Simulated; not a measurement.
```cif
data_structure
_symmetry_space_group_name_H-M 'P 1'
_symmetry_Int_Tables_number 1
_cell_length_a 3.2554
_cell_length_b 3.2554
_cell_length_c 10.1383
_cell_angle_alpha 90.000
_cell_angle_beta 90.000
_cell_angle_gamma 120.000
_cell_volume 93.05
loop_
_atom_site_label
_atom_site_type_symbol
_atom_site_fract_x
_atom_site_fract_y
_atom_site_fract_z
_atom_site_occupancy
Mg1 Mg 0.33333 0.66667 0.96959 1
Mg2 Mg 0.00000 0.00000 0.22094 1
Mg3 Mg 0.00000 0.00000 0.72094 1
Mg4 Mg 0.66667 0.33333 0.46959 1
O1 O 0.33333 0.66667 0.77992 1
O2 O 0.00000 0.00000 0.52954 1
O3 O 0.00000 0.00000 0.02954 1
O4 O 0.66667 0.33333 0.27992 1
```

Space group P6₃mc; a point of a scan over the structure, not its minimum; a structure from a database of computed crystals, not necessarily the ambient phase; not relaxed (largest force 0.3 eV/Å); computed pressure about 3 GPa in this cell; PAW files of the earlier set (soft_1).

Theory: DFT PBEsol, scalar-relativistic, plane waves, PAW.

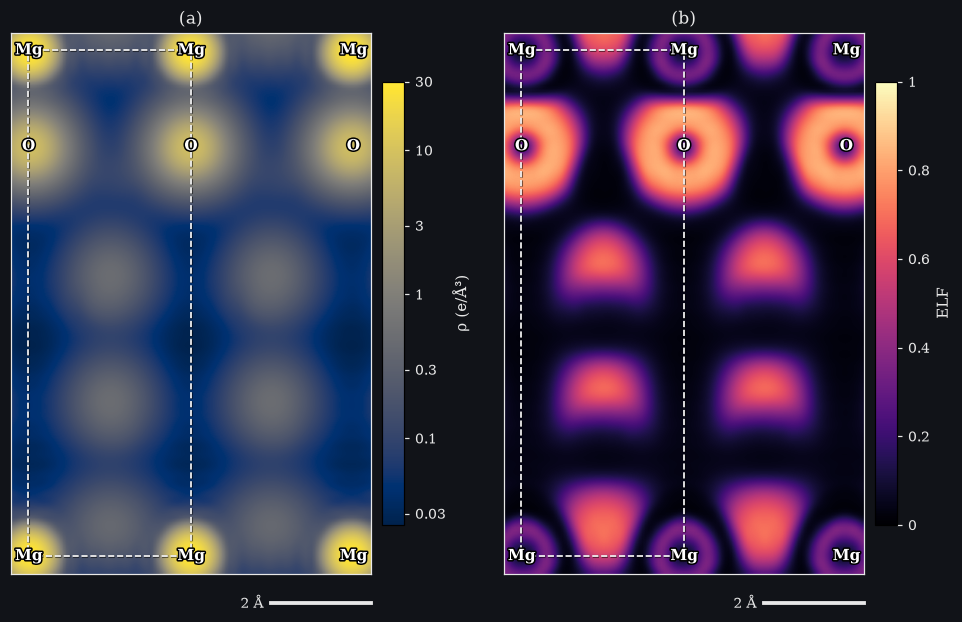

MgO. (a) valence electron density; (b) electron localisation function on the (100) plane of the conventional cell.

Core electrons are frozen (PAW), and the valence fields are smoothed inside the atomic spheres.

Interpret the plot.

Answer. The section cuts through Mg and O sites. Atoms just off the plane (Mg, 0.9 Å away and O, 0.9 Å away) can leave unmarked features too. Mg–O (1.92 Å): the density is about 0.51 e/Å³ at the midpoint; the ELF peaks at about 0.85 in the valence shell of O, 0.7 Å from its nucleus, and is about 0.40 at the midpoint; a largely ionic contact. Between the atoms the lowest density in this plane is 0.03 e/Å³.

Timing: the PBEsol single point behind this (8 atoms in its input) took 19 s of wall time on 2 threads of Arm Neoverse N1, with a peak memory of 0.41 GiB. The command was `dft run input.yaml --threads 2 --pin off --max-ram 4096MiB --backend cpu --events-out ev --progress --plain --runs-dir out`. The host was shared with other jobs. The program was a development build.
